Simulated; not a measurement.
# Te on the O site in Li₂O: how the atoms around it move

Te on the O site in Li₂O, a crystal with space group Fm3̄m: charge state −1, in a supercell of 81 atoms whose total spin moment was set to 1 μB. The atoms were relaxed with PBEsol.

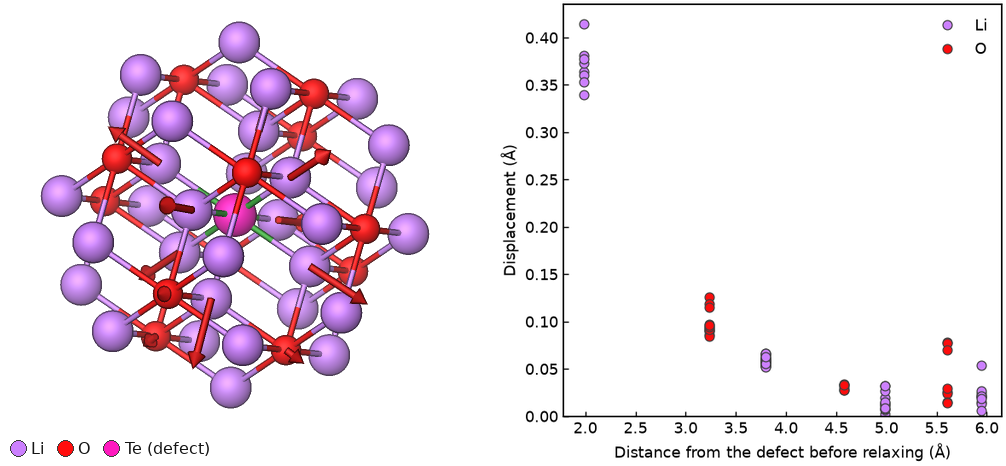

Left: the surroundings of the defect before relaxing, with arrows 4 times as long as the displacements. Right: how far each other atom moves.

The nearest neighbours of the Te atom are eight Li. Their distance from it grows from 1.98 to 2.35 Å on average. The largest displacement of another atom is 0.41 Å; beyond 4.9 Å, half the shortest distance between a defect and its periodic image, no atom moves by more than 0.08 Å.

Measured cost: 3.3 min on 4 threads of Arm Neoverse V1, shared host (relaxation of atoms, PBEsol, spin-polarised, Li54TeO26, 81 atoms, charge -1, k-mesh 1×1×1, cutoff 420 eV).
